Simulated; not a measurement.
# Vibrational spectrum of crystalline GaSb

GaSb in the cubic space group F4̄3m; a = 6.049 Å. The plot shows phonons computed with LDA by linear response on a 4 × 4 × 4 mesh of wavevectors (a plane-wave cutoff of 420 eV and 12 × 12 × 12 k-points), at the computed lattice constants. Acoustic and optical branches have colours of their own. The density of states is smoothed a little.

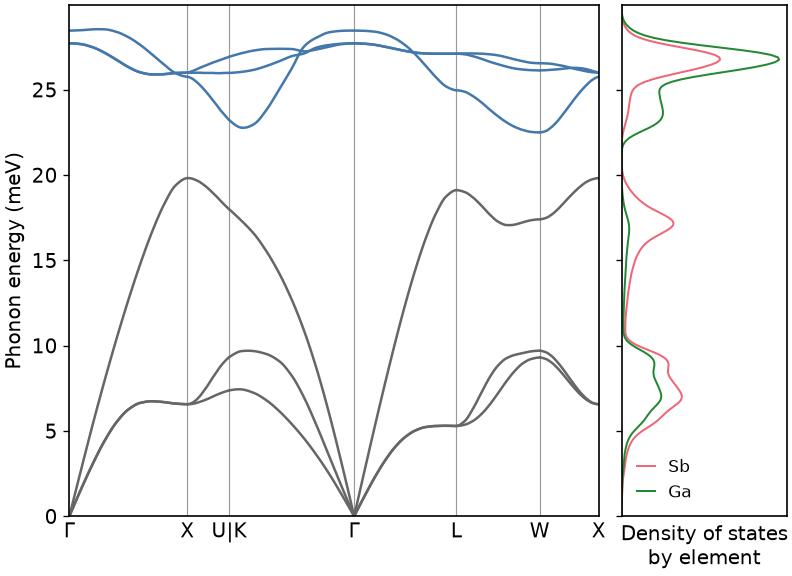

## Questions

1. What is the widest gap in the spectrum on these lines?
2. Which of the acoustic branches coincide along a line from Γ?
3. What is the highest frequency on the path, in meV and in cm⁻¹?
4. How many atoms does the primitive cell hold, judging by the number of branches?

## Answers

1. It runs from 19.8 to 22.5 meV, with three branches below it.
2. Along Γ–X, for example, the two lowest branches coincide: they are the transverse acoustic pair, which reaches 6.6 meV at X.
3. 28.5 meV, which is 230 cm⁻¹.
4. Two: there are 6 branches, three for each atom.

Sb has most of the kinetic energy under the gap (about 65 %), Ga over it (about 65 %).

The run (DFPT phonons, LDA, GaSb, 2 atoms, k-mesh 12×12×12, cutoff 420 eV, q-mesh 4×4×4) took 5.5 min on 4 threads of Arm Neoverse V2, shared host.
